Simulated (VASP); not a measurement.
**Co3O4: magnetic orders**

Wanted: the lowest of several collinear orders of Co3O4. The start is a cell from a database of measured crystal structures.

Method: PBE, DFT+U (Co d 3.5 eV), spin-polarised, from parallel moments; plane waves and PAW (Co, O), in the first sound run; inputs show where later runs differ, in VASP 6.6.1.

The database entry behind the starting cell differs from later determinations by our own check (0.1 to 0.3 % short, probably kX units), so it need not match the best structure at ambient conditions.

## Step 1: Set-up

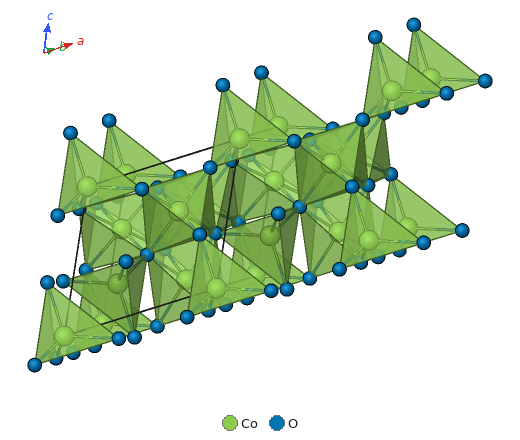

The cell as given, slightly off an axis (cobalt green, oxygen blue). 2×1×1 cells are drawn. Some periodic images of atoms are drawn too.

Coordinates:

```xyz
14
Lattice="0.0000 4.0325 4.0325 4.0325 0.0000 4.0325 4.0325 4.0325 0.0000" Properties=species:S:1:pos:R:3 pbc="T T T"
Co    5.0406    5.0406    5.0406
Co    5.0406    3.0244    3.0244
Co    3.0244    3.0244    5.0406
Co    3.0244    5.0406    3.0244
Co    0.0000    0.0000    0.0000
Co    2.0162    2.0162    2.0162
O     3.1292    3.1292    3.1292
O     6.9520    5.1455    5.1455
O     4.9358    4.9358    3.1292
O     5.1455    6.9520    5.1455
O     3.1292    4.9358    4.9358
O     6.9520    6.9520    6.9520
O     4.9358    3.1292    4.9358
O     5.1455    5.1455    6.9520
```

## Step 2: Magnetic order, start order ferro

Each run starts from other signs of the moments at the same geometry and cutoff; gentle mixing helps it keep them. Any wave vector in a name is a fraction of the reciprocal vectors of the first cell as typed.

Input file INCAR:

```
SYSTEM = Co3O4
PREC = Normal
ENCUT = 480
EDIFF = 1E-06
NELM = 150
ISMEAR = -1
SIGMA = 0.1
LREAL = .FALSE.
ALGO = Normal
GGA = PE
NBANDS = 73
ISPIN = 2
MAGMOM = 3 3 3 3 3 3 0 0 0 0 0 0 0 0
LDAU = .TRUE.
LDAUTYPE = 2
LDAUL = 2 -1
LDAUU = 3.5 0
LDAUJ = 0 0
LDAUPRINT = 1
LASPH = .TRUE.
LMAXMIX = 4
LORBIT = 11
LWAVE = .FALSE.
LCHARG = .TRUE.
KPAR = 4
AMIX = 0.2
BMIX = 1E-04
AMIX_MAG = 0.8
BMIX_MAG = 1E-04
```

Input file POSCAR:

```
Co3O4
1.0
    0.0000000000      4.0325000000      4.0325000000
    4.0325000000      0.0000000000      4.0325000000
    4.0325000000      4.0325000000      0.0000000000
Co O
6 8
Direct
    0.6250000000      0.6250000000      0.6250000000
    0.1250000000      0.6250000000      0.6250000000
    0.6250000000      0.6250000000      0.1250000000
    0.6250000000      0.1250000000      0.6250000000
    0.0000000000      0.0000000000      0.0000000000
    0.2500000000      0.2500000000      0.2500000000
    0.3880000000      0.3880000000      0.3880000000
    0.4140000000      0.8620000000      0.8620000000
    0.3880000000      0.3880000000      0.8360000000
    0.8620000000      0.4140000000      0.8620000000
    0.8360000000      0.3880000000      0.3880000000
    0.8620000000      0.8620000000      0.8620000000
    0.3880000000      0.8360000000      0.3880000000
    0.8620000000      0.8620000000      0.4140000000
```

Input file KPOINTS:

```
Automatic mesh
0
Gamma
8 8 8
0 0 0
```

The projector-augmented-wave data sets are Co and O (PBE family, release 64).

Run with:

```
> mpirun -np 4 vasp_std
```

The log of the run:

```text
[banner, memory and clock lines left out]
running    4 mpi-ranks, on    1 nodes
 distrk:  each k-point on    1 cores,    4 groups
 distr:  one band on    1 cores,    1 groups

 POSCAR found type information on POSCAR CoO
 POSCAR found :  2 types and      14 ions
 LDA part: xc-table for (Slater+PW92), standard interpolation
 POSCAR, INCAR and KPOINTS ok, starting setup
 FFT: planning ... GRIDC
 FFT: planning ... GRID_SOFT
 FFT: planning ... GRID
 WAVECAR not read
 entering main loop
       N       E                     dE             d eps       ncg     rms          rms(c)
DAV:   1     0.120399377213E+04    0.12040E+04   -0.42946E+04  8468   0.164E+03
DAV:   2     0.115244467562E+03   -0.10887E+04   -0.97888E+03  8676   0.438E+02
DAV:   3    -0.918257812782E+02   -0.20707E+03   -0.18899E+03  8977   0.204E+02
DAV:   4    -0.104352526776E+03   -0.12527E+02   -0.12339E+02  9722   0.535E+01
DAV:   5    -0.104624656682E+03   -0.27213E+00   -0.27170E+00  9928   0.788E+00    0.666E+01
DAV:   6    -0.864667108294E+02    0.18158E+02   -0.52021E+01 12502   0.928E+01    0.736E+01
DAV:   7    -0.823121489611E+02    0.41546E+01   -0.80443E+01 11338   0.102E+02    0.656E+01
DAV:   8    -0.793525616630E+02    0.29596E+01   -0.10315E+01 12495   0.329E+01    0.430E+01
DAV:   9    -0.792161936487E+02    0.13637E+00   -0.22395E+01 11767   0.636E+01    0.385E+01
DAV:  10    -0.794970962043E+02   -0.28090E+00   -0.99705E+00 11847   0.318E+01    0.191E+01
DAV:  11    -0.805807509474E+02   -0.10837E+01   -0.37211E+00 13311   0.373E+01    0.752E+00
DAV:  12    -0.810263977223E+02   -0.44565E+00   -0.14929E+00 10579   0.818E+00    0.592E+00
DAV:  13    -0.812575672177E+02   -0.23117E+00   -0.14259E-01 13550   0.621E+00    0.414E+00
DAV:  14    -0.812842918907E+02   -0.26725E-01   -0.11123E-01 12491   0.819E+00    0.240E+00
DAV:  15    -0.813129978177E+02   -0.28706E-01   -0.13598E-01 11783   0.294E+00    0.162E+00
DAV:  16    -0.813335334779E+02   -0.20536E-01   -0.23804E-02 12457   0.278E+00    0.831E-01
DAV:  17    -0.813384631910E+02   -0.49297E-02   -0.20541E-02 12216   0.154E+00    0.536E-01
DAV:  18    -0.813405827241E+02   -0.21195E-02   -0.11790E-02  9790   0.117E+00    0.344E-01
DAV:  19    -0.813416603206E+02   -0.10776E-02   -0.26432E-03 10934   0.917E-01    0.271E-01
DAV:  20    -0.813419728643E+02   -0.31254E-03   -0.13896E-03 10431   0.677E-01    0.188E-01
DAV:  21    -0.813420688226E+02   -0.95958E-04   -0.36849E-04 10143   0.172E-01    0.153E-01
DAV:  22    -0.813420857785E+02   -0.16956E-04   -0.25252E-04 12174   0.338E-01    0.678E-02
DAV:  23    -0.813421248808E+02   -0.39102E-04   -0.17662E-04 13120   0.229E-01    0.612E-02
DAV:  24    -0.813421326181E+02   -0.77374E-05   -0.11123E-04 10853   0.843E-02    0.295E-02
DAV:  25    -0.813421390598E+02   -0.64416E-05   -0.42866E-05 11111   0.813E-02    0.148E-02
DAV:  26    -0.813421402312E+02   -0.11714E-05   -0.61834E-06 10304   0.214E-02    0.114E-02
DAV:  27    -0.813421401473E+02    0.83910E-07   -0.18256E-06  6127   0.897E-03
   1 F= -.81342140E+02 E0= -.81228551E+02  d E =-.227179E+00  mag=    20.3118
```

It took 84 s on 4 MPI ranks of Intel Xeon 6975P-C (Granite Rapids), shared host; peak memory 1.7 GiB; 5.6 min of CPU time.

Lines that name or quote the potential files are left out of all logs, and their timing lines are given in words.

OUTCAR, selected parts (step 2):

```text
ion  position               nearest neighbor table
   1  0.625  0.625  0.625-   8 1.92  10 1.92  11 1.92  13 1.92   9 1.92  14 1.92   2 2.85   3 2.85
                             4 2.85   3 2.85   4 2.85   2 2.85
   2  0.125  0.625  0.625-   9 1.92  10 1.92  13 1.92  14 1.92   7 1.92  12 1.92   1 2.85   3 2.85
                             4 2.85   1 2.85   3 2.85   4 2.85
   3  0.625  0.625  0.125-   8 1.92  10 1.92  11 1.92  13 1.92  12 1.92   7 1.92   1 2.85   1 2.85
                             2 2.85   4 2.85   4 2.85   2 2.85
   4  0.625  0.125  0.625-   8 1.92   9 1.92  11 1.92  14 1.92  12 1.92   7 1.92   1 2.85   3 2.85
                             1 2.85   2 2.85   3 2.85   2 2.85
   5  0.000  0.000  0.000-  12 1.93  10 1.93   8 1.93  14 1.93
   6  0.250  0.250  0.250-   7 1.93   9 1.93  11 1.93  13 1.93
   7  0.388  0.388  0.388-   2 1.92   3 1.92   4 1.92   6 1.93
   8  0.414  0.862  0.862-   3 1.92   4 1.92   1 1.92   5 1.93
   9  0.388  0.388  0.836-   2 1.92   4 1.92   1 1.92   6 1.93
  10  0.862  0.414  0.862-   2 1.92   3 1.92   1 1.92   5 1.93
  11  0.836  0.388  0.388-   3 1.92   4 1.92   1 1.92   6 1.93
  12  0.862  0.862  0.862-   2 1.92   3 1.92   4 1.92   5 1.93
  13  0.388  0.836  0.388-   2 1.92   3 1.92   1 1.92   6 1.93
  14  0.862  0.862  0.414-   2 1.92   4 1.92   1 1.92   5 1.93

  LATTYP: Found a face centered cubic cell.
 ALAT       =     8.0650000000

 Subroutine GETGRP returns: Found 48 space group operations
 (whereof 24 operations were pure point group operations)

The static configuration has the point symmetry T_d .
 The point group associated with its full space group is O_h .

 Found     29 irreducible k-points:

   k-points           NKPTS =     29   k-points in BZ     NKDIM =     29   number of bands    NBANDS=     73

   dimension x,y,z NGX =    32 NGY =   32 NGZ =   32
   dimension x,y,z NGXF=    64 NGYF=   64 NGZF=   64

   ENCUT  =  480.0 eV  35.28 Ry    5.94 a.u.  10.19 10.19 10.19*2*pi/ulx,y,z

   NELECT =     102.0000    total number of electrons

 k-points in reciprocal lattice and weights: Automatic mesh
   0.00000000  0.00000000  0.00000000       0.002
   0.12500000  0.00000000  0.00000000       0.016
   0.25000000  0.00000000  0.00000000       0.016
   0.37500000  0.00000000  0.00000000       0.016
   0.50000000  0.00000000  0.00000000       0.008
   0.12500000  0.12500000  0.00000000       0.012
   0.25000000  0.12500000  0.00000000       0.047
   0.37500000  0.12500000  0.00000000       0.047
   0.50000000  0.12500000  0.00000000       0.047
[...]
-0.37500000  0.50000000  0.12500000       0.023
  -0.25000000  0.50000000  0.25000000       0.012

atom =   1  type =  1  l = 2

 onsite density matrix

spin component  1

  0.9834 -0.0003 -0.0003 -0.0003 -0.0000
 -0.0003  0.9834  0.0001 -0.0003 -0.0002
 -0.0003  0.0001  1.0467  0.0001  0.0000
 -0.0003 -0.0003  0.0001  0.9834  0.0002
 -0.0000 -0.0002  0.0000  0.0002  1.0467

spin component  2

  0.4457  0.2567  0.0627  0.2567 -0.0000
  0.2567  0.4457 -0.0314  0.2567  0.0543
  0.0627 -0.0314  0.3822 -0.0314  0.0000
  0.2567  0.2567 -0.0314  0.4457 -0.0543
 -0.0000  0.0543  0.0000 -0.0543  0.3822

 occupancies and eigenvectors

  o =  0.1622  v =  0.0000  0.0000  0.0000  0.0000  0.0000 -0.1868  0.7411  0.0799 -0.5543 -0.3198      0.0000  0.0000  0.0000  0.0000  0.0000  0.0000  0.0000  0.0000  0.0000  0.0000
  o =  0.1622  v =  0.0000  0.0000  0.0000  0.0000  0.0000  0.7479 -0.2122 -0.3198 -0.5357 -0.0799      0.0000  0.0000  0.0000  0.0000  0.0000  0.0000  0.0000  0.0000  0.0000  0.0000
  o =  0.4090  v =  0.0000  0.0000  0.0000  0.0000  0.0000  0.1186  0.1500  0.4158 -0.2686  0.8476      0.0000  0.0000  0.0000  0.0000  0.0000  0.0000  0.0000  0.0000  0.0000  0.0000
  o =  0.4090  v =  0.0000  0.0000  0.0000  0.0000  0.0000  0.2417 -0.2235  0.8476 -0.0182 -0.4158      0.0000  0.0000  0.0000  0.0000  0.0000  0.0000  0.0000  0.0000  0.0000  0.0000
  o =  0.9592  v =  0.0000  0.0000  0.0000  0.0000  0.0000  0.5774  0.5774  0.0000  0.5774  0.0000      0.0000  0.0000  0.0000  0.0000  0.0000  0.0000  0.0000  0.0000  0.0000  0.0000
  o =  0.9829  v = -0.5774 -0.5774  0.0000 -0.5774 -0.0000  0.0000  0.0000  0.0000  0.0000  0.0000      0.0000  0.0000  0.0000  0.0000  0.0000  0.0000  0.0000  0.0000  0.0000  0.0000
  o =  0.9837  v =  0.3240 -0.8110  0.0020  0.4870 -0.0047  0.0000  0.0000  0.0000  0.0000  0.0000      0.0000  0.0000  0.0000  0.0000  0.0000  0.0000  0.0000  0.0000  0.0000  0.0000
  o =  0.9837  v = -0.7494  0.0941 -0.0047  0.6553 -0.0020  0.0000  0.0000  0.0000  0.0000  0.0000      0.0000  0.0000  0.0000  0.0000  0.0000  0.0000  0.0000  0.0000  0.0000  0.0000
  o =  1.0467  v =  0.0000 -0.0036 -0.0000  0.0036  1.0000  0.0000  0.0000  0.0000  0.0000  0.0000      0.0000  0.0000  0.0000  0.0000  0.0000  0.0000  0.0000  0.0000  0.0000  0.0000
  o =  1.0467  v = -0.0042  0.0021  1.0000  0.0021  0.0000  0.0000  0.0000  0.0000  0.0000  0.0000      0.0000  0.0000  0.0000  0.0000  0.0000  0.0000  0.0000  0.0000  0.0000  0.0000

atom =   2  type =  1  l = 2

 onsite density matrix

spin component  1

  0.9834  0.0003  0.0003 -0.0003 -0.0000
  0.0003  0.9834  0.0001  0.0003 -0.0002
  0.0003  0.0001  1.0467 -0.0001  0.0000
 -0.0003  0.0003 -0.0001  0.9834 -0.0002
 -0.0000 -0.0002  0.0000 -0.0002  1.0467

spin component  2

  0.4457 -0.2567 -0.0627  0.2567 -0.0000
 -0.2567  0.4457 -0.0314 -0.2567  0.0543
 -0.0627 -0.0314  0.3822  0.0314 -0.0000
  0.2567 -0.2567  0.0314  0.4457  0.0543
 -0.0000  0.0543 -0.0000  0.0543  0.3822

 occupancies and eigenvectors

  o =  0.1622  v =  0.0000  0.0000  0.0000  0.0000  0.0000  0.7553  0.5111  0.3230 -0.2441 -0.0659      0.0000  0.0000  0.0000  0.0000  0.0000  0.0000  0.0000  0.0000  0.0000  0.0000
  o =  0.1622  v =  0.0000  0.0000  0.0000  0.0000  0.0000  0.1542 -0.5770  0.0659 -0.7312  0.3230      0.0000  0.0000  0.0000  0.0000  0.0000  0.0000  0.0000  0.0000  0.0000  0.0000
  o =  0.4090  v =  0.0000  0.0000  0.0000  0.0000  0.0000  0.2690  0.1271 -0.9436 -0.1420 -0.0302      0.0000  0.0000  0.0000  0.0000  0.0000  0.0000  0.0000  0.0000  0.0000  0.0000
  o =  0.4090  v =  0.0000  0.0000  0.0000  0.0000  0.0000  0.0086  0.2373 -0.0302  0.2287  0.9436      0.0000  0.0000  0.0000  0.0000  0.0000  0.0000  0.0000  0.0000  0.0000  0.0000
  o =  0.9592  v =  0.0000  0.0000  0.0000  0.0000  0.0000  0.5774 -0.5774  0.0000  0.5774 -0.0000      0.0000  0.0000  0.0000  0.0000  0.0000  0.0000  0.0000  0.0000  0.0000  0.0000
  o =  0.9829  v = -0.5774  0.5774  0.0000 -0.5774 -0.0000  0.0000  0.0000  0.0000  0.0000  0.0000      0.0000  0.0000  0.0000  0.0000  0.0000  0.0000  0.0000  0.0000  0.0000  0.0000
[...]
o =  0.9292  v =  0.0000  0.0000  0.0000  0.0000  0.0000  0.0000 -0.0000  0.9999 -0.0000  0.0151      0.0000  0.0000  0.0000  0.0000  0.0000  0.0000  0.0000  0.0000  0.0000  0.0000
  o =  0.9689  v =  0.0000  0.0000 -0.3248 -0.0000 -0.9458  0.0000  0.0000  0.0000  0.0000  0.0000      0.0000  0.0000  0.0000  0.0000  0.0000  0.0000  0.0000  0.0000  0.0000  0.0000
  o =  0.9689  v =  0.0000 -0.0000 -0.9458 -0.0000  0.3248  0.0000  0.0000  0.0000  0.0000  0.0000      0.0000  0.0000  0.0000  0.0000  0.0000  0.0000  0.0000  0.0000  0.0000  0.0000
  o =  0.9913  v =  0.0000  0.9973 -0.0000 -0.0728  0.0000  0.0000  0.0000  0.0000  0.0000  0.0000      0.0000  0.0000  0.0000  0.0000  0.0000  0.0000  0.0000  0.0000  0.0000  0.0000
  o =  0.9913  v =  0.0000  0.0728 -0.0000  0.9973 -0.0000  0.0000  0.0000  0.0000  0.0000  0.0000      0.0000  0.0000  0.0000  0.0000  0.0000  0.0000  0.0000  0.0000  0.0000  0.0000
  o =  0.9913  v =  1.0000  0.0000  0.0000  0.0000  0.0000  0.0000  0.0000  0.0000  0.0000  0.0000      0.0000  0.0000  0.0000  0.0000  0.0000  0.0000  0.0000  0.0000  0.0000  0.0000

 average (electrostatic) potential at core
       1 -82.9433       2 -82.9433       3 -82.9433       4 -82.9433       5 -81.6885
       6 -81.6885       7 -68.3588       8 -68.3588       9 -68.3588      10 -68.3588
      11 -68.3588      12 -68.3588      13 -68.3588      14 -68.3588

 E-fermi :   6.8900

 spin component 1
 k-point     1 :       0.0000    0.0000    0.0000
  band No.  band energies     occupation
    ...
     56       6.7047      0.86445
     57       6.7047      0.86442
     58       6.7955      0.71994
     59       6.7956      0.71989
     60       6.7956      0.71984
     61       7.0935      0.11548
     62       7.0936      0.11546
     63      10.5187      0.00000
     64      14.6177      0.00000
     65      14.6177      0.00000
    ...

 k-point     2 :       0.1250    0.0000    0.0000
  band No.  band energies     occupation
    ...
     56       6.6381      0.92541
     57       6.6611      0.90794
     58       6.6771      0.89361
     59       6.7648      0.77751
     60       6.7649      0.77744
     61       7.0382      0.18506
     62       7.0382      0.18501
     63      10.7532      0.00000
     64      14.3622      0.00000
     65      14.6705      0.00000
    ...

 k-point     3 :       0.2500    0.0000    0.0000
  band No.  band energies     occupation
    ...
     56       6.4349      0.98955
     57       6.4349      0.98955
     58       6.5516      0.96720
     59       6.6707      0.89961
     60       6.6707      0.89958
     61       6.9585      0.33513
     62       6.9585      0.33502
     63      11.3406      0.00000
     64      13.9694      0.00000
     65      14.8370      0.00000
    ...

 k-point     4 :       0.3750    0.0000    0.0000
  band No.  band energies     occupation
    ...
     56       6.2574      0.99821
     57       6.2574      0.99821
     58       6.4344      0.98960
     59       6.5106      0.97799
     60       6.5106      0.97798
     61       6.9300      0.40127
     62       6.9300      0.40113
     63      12.0630      0.00000
     64      13.5046      0.00000
     65      15.0309      0.00000
    ...

 k-point     5 :       0.5000    0.0000    0.0000
  band No.  band energies     occupation
    ...
     56       6.2310      0.99863
     57       6.2311      0.99863
     58       6.3834      0.99373
     59       6.4089      0.99192
     60       6.4090      0.99192
     61       6.9251      0.41298
     62       6.9252      0.41284
     63      12.5840      0.00000
     64      13.0951      0.00000
     65      15.1171      0.00000
    ...

 k-point     6 :       0.1250    0.1250    0.0000
  band No.  band energies     occupation
    ...
     56       6.5896      0.95274
     57       6.5896      0.95274
     58       6.7143      0.85280
     59       6.7838      0.74300
     60       6.7838      0.74295
     61       6.9465      0.36225
     62       7.0638      0.14955
     63      10.8344      0.00000
     64      14.4278      0.00000
     65      14.6360      0.00000
    ...

  Total       23.5999445     23.5999445     23.5999445      0.0000000     -0.0000000      0.0000000
  in kB      288.3157983    288.3157983    288.3157983      0.0000000     -0.0000000      0.0000000
  external PRESSURE =     288.3157983 kB  Pullay stress =       0.0000000 kB

  energy-cutoff  :      480.00
  volume of cell :      131.15
      direct lattice vectors                 reciprocal lattice vectors
     0.000000000  4.032500000  4.032500000    -0.123992560  0.123992560  0.123992560
     4.032500000  0.000000000  4.032500000     0.123992560 -0.123992560  0.123992560
     4.032500000  4.032500000  0.000000000     0.123992560  0.123992560 -0.123992560

 POSITION                                       TOTAL-FORCE (eV/Angst)
 -----------------------------------------------------------------------------------
      5.04062      5.04062      5.04062         0.000000     -0.000000     -0.000000
      5.04062      3.02437      3.02437         0.000000     -0.000000     -0.000000
      3.02437      3.02437      5.04062         0.000000      0.000000     -0.000000
      3.02437      5.04062      3.02437         0.000000     -0.000000     -0.000000
      0.00000      0.00000      0.00000         0.000000     -0.000000     -0.000000
      2.01625      2.01625      2.01625         0.000000      0.000000     -0.000000
      3.12922      3.12922      3.12922        -1.177088     -1.177088     -1.177088
      6.95203      5.14547      5.14547         1.177088     -1.177088     -1.177088
      4.93578      4.93578      3.12922         1.177088      1.177088     -1.177088
      5.14547      6.95203      5.14547        -1.177088      1.177088     -1.177088
      3.12922      4.93578      4.93578        -1.177088      1.177088      1.177088
      6.95203      6.95203      6.95203         1.177088      1.177088      1.177088
      4.93578      3.12922      4.93578         1.177088     -1.177088      1.177088
      5.14547      5.14547      6.95203        -1.177088     -1.177088      1.177088
 -----------------------------------------------------------------------------------
    total drift:                               -0.000000     -0.000000     -0.000000

  FREE ENERGIE OF THE ION-ELECTRON SYSTEM (eV)
  ---------------------------------------------------
  free  energy   TOTEN  =       -81.3421401473 eV

  energy  without entropy=      -81.1149611263  energy(sigma->0) =      -81.22855064

 total charge
# of ion       s       p       d       tot
------------------------------------------
    1        0.434   0.677   7.109   8.220
    2        0.434   0.677   7.109   8.220
    3        0.434   0.677   7.109   8.220
    4        0.434   0.677   7.109   8.220
    5        0.378   0.482   7.148   8.008
    6        0.378   0.482   7.148   8.008
    7        1.568   3.516   0.000   5.084
    8        1.568   3.516   0.000   5.084
    9        1.568   3.516   0.000   5.084
   10        1.568   3.516   0.000   5.084
   11        1.568   3.516   0.000   5.084
   12        1.568   3.516   0.000   5.084
   13        1.568   3.516   0.000   5.084
   14        1.568   3.516   0.000   5.084
--------------------------------------------------
tot         15.040  31.797  42.731  89.568

 magnetization (x)
# of ion       s       p       d       tot
------------------------------------------
    1        0.016   0.025   2.939   2.980
    2        0.016   0.025   2.939   2.980
    3        0.016   0.025   2.939   2.980
    4        0.016   0.025   2.939   2.980
    5        0.021   0.070   2.645   2.736
    6        0.021   0.070   2.645   2.736
    7        0.023   0.280   0.000   0.303
    8        0.023   0.280   0.000   0.303
    9        0.023   0.280   0.000   0.303
   10        0.023   0.280   0.000   0.303
   11        0.023   0.280   0.000   0.303
   12        0.023   0.280   0.000   0.303
   13        0.023   0.280   0.000   0.303
   14        0.023   0.280   0.000   0.303
--------------------------------------------------
tot          0.290   2.475  17.048  19.813

[... 6 further parts left out ...]
```

The magnetic state follows from one typed start and may not be the lowest.

This step gave:

- electronic cycles: 27
- electrons: 102
- free energy (TOTEN): -81.3421 eV
- energy at zero smearing: -81.2286 eV
- Fermi energy: 6.89 eV
- moment of the cell, from the last line of the log: 20.31 μB
- metallic: yes

[end of part 1 of 3]

[Lines on the potential files, build, host, timing and source positions are cut from VASP's logs without a mark.]

[Logs are printed without paths, hosts, clocks, repeated set-up lines and the standing remarks that a program may print on its own settings, such as how far it seeks lower states.]

[Hosts, paths, dates, database ids (printed as entryN), source tags and the programs' standing remarks are cut or masked in the printed files.]

[Runs that stopped without an error message from VASP are left out.]

[In band tables of VASP the shares of atoms and orbitals are scaled to a sum of 1 inside the atoms' spheres.]
